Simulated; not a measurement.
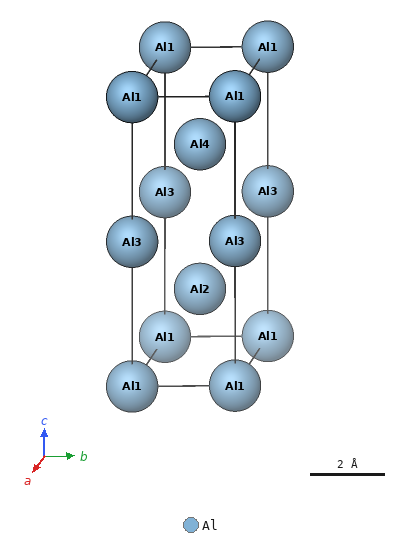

Figure 1. The structure (spheres-only view of the cell of the calculation, seen at an oblique angle; atoms are numbered from 1 in the order of the input). An atom can appear more than once, as a periodic image.

# Two runs on Al

System: Al (Im-3m, 4 atoms in the cell).
Method of run A: DFT, PBE, plane waves, PAW, PAW set soft_1, no spin polarisation.

The structure derives from a Materials Project entry. Text and figures count atoms from 1; the logs count them from 0 in places.

### Input, run A
```yaml
crystal:
  lattice:
    - [-1.6174623135, 1.6174623135, -1.6174623135]
    - [-1.6174623135, -1.6174623135, 1.6174623135]
    - [0.0, 6.4698492542, 6.4698492542]
  atoms:
    - { symbol: Al, position: [0.0, 0.0, 0.0] }
    - { symbol: Al, position: [0.5, 0.5, 0.25] }
    - { symbol: Al, position: [0.0, 0.0, 0.5] }
    - { symbol: Al, position: [0.5, 0.5, 0.75] }
kpoints:
  mp_grid: { grid: [16, 16, 5] }
hamiltonian:
  xc: pbe
  pseudopotentials: { kind: paw, paw: { folder: soft_1 } }
scf:
  occupations: { method: gaussian, width: 0.15 }
  mixing: { algorithm: msr1, beta: 0.3, ndim: 4 }
output:
  forces: true
  eigenvalues: true
  stress: true
```

Command:
```bash
dft run input.yaml --threads 2 --pin off --max-ram 4096MiB --backend cpu --events-out ev --progress --plain --runs-dir out
```

Hardware: 2 threads of Arm Neoverse N1, 98 GiB of memory available, shared host.

### Output, shortened to warnings, some set-up lines, iterations and results (run A)
```
Basis set: ecut = 420 eV, 1325 PW (Γ), exchange–correlation on 40×40×128 points (8 copies of the dense FFT grid, shifted against one another)
Symmetry: 32 space group operations
k-points: 219 of 1280
Initial density: superposition of atomic densities (chi_scale 0.1, normalization cell)
[...]
SCF iter   1: F=—  HF=-2149.765577 eV  |F-HF|=—  |Δ(HF+E_count)|=         —  Δρ=2.04e-2  dr2=3.27e-1  ethr=3.10e-3  ⟨swp⟩=6.1  Hψ=16065  notcnv=0
SCF iter   2: F=—  HF=-2149.738770 eV  |F-HF|=—  |Δ(HF+E_count)|=   2.68e-2  Δρ=1.64e-2  dr2=2.10e-1  ethr=2.72e-3  ⟨swp⟩=1.0  Hψ=3942  notcnv=0
SCF iter   3: F=—  HF=-2149.638260 eV  |F-HF|=—  |Δ(HF+E_count)|=   1.01e-1  Δρ=1.50e-3  dr2=1.78e-3  ethr=1.75e-3  ⟨swp⟩=1.1  Hψ=2150  notcnv=0
SCF iter   4: F=—  HF=-2149.637303 eV  |F-HF|=—  |Δ(HF+E_count)|=   9.56e-4  Δρ=1.07e-4  dr2=6.20e-6  ethr=1.48e-5  ⟨swp⟩=1.6  Hψ=2832  notcnv=0
SCF iter   5: F=—  HF=-2149.637264 eV  |F-HF|=—  |Δ(HF+E_count)|=   3.95e-5  Δρ=5.34e-6  dr2=1.03e-8  ethr=8.33e-10  ⟨swp⟩=4.8  Hψ=12203  notcnv=0
SCF iter   6: F=-2149.637264 eV  HF=-2149.637264 eV  |F-HF|=4.87e-11  |Δ(HF+E_count)|=   6.36e-9  Δρ=4.84e-7  dr2=1.68e-10  ethr=8.60e-11  ⟨swp⟩=1.1  Hψ=6533  notcnv=0
SCF 1 converged in 6 iterations: F = -2149.637264 eV  dr2 = 1.68e-10
SCF converged after 6 iterations
Free energy (F): -2149.637264 eV
Harris-Foulkes:  -2149.637264 eV  (|F-HF|=4.87e-11)
Internal energy: -2149.615419 eV  (E = F + TS)
E sigma→0 (E₀):  -2149.626342 eV
Entropy (-TS):   -0.021845 eV (-5.461 meV/atom)
Fermi energy:    7.667864 eV
--- Per-component energies (eV) ---
  E_band       = 40.153175
  E_kinetic    = 88.258359
  E_local      = 40.588088  (includes V_loc(G=0)·N_el)
  E_nonlocal   = 40.434958
  E_hartree    = 0.232836
  E_xc         = -150.004117
  E_vxc        = -115.647667  (∫ρ·V_xc dr)
  E_paw        = -1877.537260  (= ΣΔE_a)
  E_vpaw       = -13.946229  (= ΣTr[D̂ρ^β])
  E_aug_tail   = -0.000009  (compensation charges beyond the density's cutoff)
  E_ewald      = -291.588273
  E_smearing   = -0.021845  (= −TS)
  E_closure    = 0.000000  (closes the sum)
  Σ components = -2149.637264   (vs F -2149.637264, Δ=0.00e0)
--- Forces (eV/Å), atoms counted from 1 ---
  atom   1  Al     0.00000000     0.00000000     0.00000000
  atom   2  Al    -0.00000000    -0.00000000     0.00000000
  atom   3  Al     0.00000000     0.00000000     0.00000000
  atom   4  Al    -0.00000000    -0.00000000     0.00000000
  max |Σ_I F_I| component: 3.15e-27 eV/Å
--- Stress (GPa, compression-positive) ---
       -0.061260       0.000000       0.000000
       -0.000000       0.071860      -0.125208
        0.000000      -0.125208       0.071860
  P = ⅓ Tr σ = 0.0275 GPa (0.275 kbar)
```

The input of run B differs as follows (lines with − go, lines with + come):
```diff
+basis:
+  ecutwfc: 420
-  mixing: { algorithm: msr1, beta: 0.3, ndim: 4 }
```

Predict how the results change.

The energy doesn't change within 0.01 meV per atom. The number of SCF iterations is the same.

### Output, shortened to warnings, some set-up lines, iterations and results (run B)
```
Basis set: ecut = 420 eV, 1325 PW (Γ), exchange–correlation on 40×40×128 points (8 copies of the dense FFT grid, shifted against one another)
Symmetry: 32 space group operations
k-points: 219 of 1280
Initial density: superposition of atomic densities (chi_scale 0.1, normalization cell)
[...]
SCF iter   1: F=—  HF=-2149.765577 eV  |F-HF|=—  |Δ(HF+E_count)|=         —  Δρ=2.04e-2  dr2=3.27e-1  ethr=3.10e-3  ⟨swp⟩=6.1  Hψ=16065  notcnv=0
SCF iter   2: F=—  HF=-2149.711555 eV  |F-HF|=—  |Δ(HF+E_count)|=   5.40e-2  Δρ=1.36e-2  dr2=1.46e-1  ethr=2.72e-3  ⟨swp⟩=1.0  Hψ=3946  notcnv=0
SCF iter   3: F=—  HF=-2149.637480 eV  |F-HF|=—  |Δ(HF+E_count)|=   7.41e-2  Δρ=3.29e-4  dr2=4.20e-5  ethr=1.22e-3  ⟨swp⟩=1.1  Hψ=2143  notcnv=0  defer=2
SCF iter   4: F=—  HF=-2149.637303 eV  |F-HF|=—  |Δ(HF+E_count)|=   1.77e-4  Δρ=6.83e-5  dr2=2.91e-6  ethr=3.50e-7  ⟨swp⟩=2.0  Hψ=3461  notcnv=0  defer=2
SCF iter   5: F=-2149.637264 eV  HF=-2149.637264 eV  |F-HF|=2.10e-9  |Δ(HF+E_count)|=   3.90e-5  Δρ=4.38e-6  dr2=9.11e-9  ethr=2.42e-8  ⟨swp⟩=2.7  Hψ=3498  notcnv=0  defer=2
SCF iter   6: F=-2149.637264 eV  HF=-2149.637264 eV  |F-HF|=4.23e-11  |Δ(HF+E_count)|=   2.66e-9  Δρ=4.42e-7  dr2=1.43e-10  ethr=7.59e-11  ⟨swp⟩=2.5  Hψ=8498  notcnv=0
SCF 1 converged in 6 iterations: F = -2149.637264 eV  dr2 = 1.43e-10
SCF converged after 6 iterations
Free energy (F): -2149.637264 eV
Harris-Foulkes:  -2149.637264 eV  (|F-HF|=4.23e-11)
Internal energy: -2149.615419 eV  (E = F + TS)
E sigma→0 (E₀):  -2149.626342 eV
Entropy (-TS):   -0.021845 eV (-5.461 meV/atom)
Fermi energy:    7.667864 eV
--- Per-component energies (eV) ---
  E_band       = 40.153174
  E_kinetic    = 88.258360
  E_local      = 40.588088  (includes V_loc(G=0)·N_el)
  E_nonlocal   = 40.434956
  E_hartree    = 0.232836
  E_xc         = -150.004117
  E_vxc        = -115.647667  (∫ρ·V_xc dr)
  E_paw        = -1877.537259  (= ΣΔE_a)
  E_vpaw       = -13.946229  (= ΣTr[D̂ρ^β])
  E_aug_tail   = -0.000009  (compensation charges beyond the density's cutoff)
  E_ewald      = -291.588273
  E_smearing   = -0.021845  (= −TS)
  E_closure    = 0.000000  (closes the sum)
  Σ components = -2149.637264   (vs F -2149.637264, Δ=0.00e0)
--- Forces (eV/Å), atoms counted from 1 ---
  atom   1  Al     0.00000000     0.00000000     0.00000000
  atom   2  Al    -0.00000000     0.00000000    -0.00000000
  atom   3  Al     0.00000000     0.00000000     0.00000000
  atom   4  Al    -0.00000000     0.00000000    -0.00000000
  max |Σ_I F_I| component: 1.32e-26 eV/Å
--- Stress (GPa, compression-positive) ---
       -0.061260      -0.000000       0.000000
        0.000000       0.071859      -0.125210
        0.000000      -0.125210       0.071859
  P = ⅓ Tr σ = 0.0275 GPa (0.275 kbar)
```

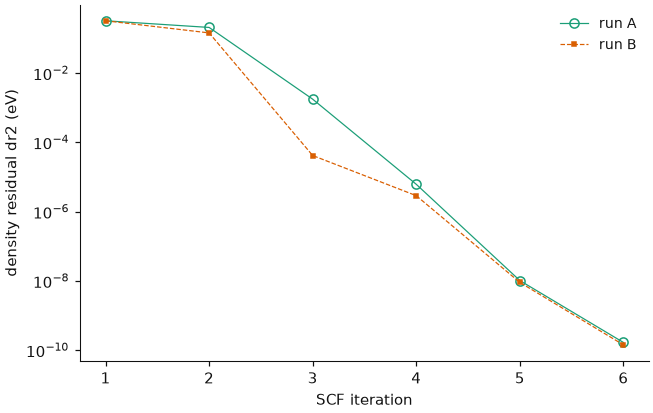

Figure 2. Convergence of the two runs: density residual dr2 against the SCF iteration. Run A takes 6 iterations in all, and run B takes 6.

### The two runs side by side

```csv
quantity,run A,run B
outcome,converged,converged
free energy per atom (eV),−537.4093,−537.4093
"energy per atom, smearing taken to zero (eV)",−537.4066,−537.4066
gap on the mesh (eV),0.00,0.00
pressure (GPa),0.03,0.03
largest force (eV/Å),0.000,0.000
SCF iterations,6,6
irreducible k-points,219,219
plane waves at Γ,1325,1325
wall time (shared host),10 s,9.1 s
```
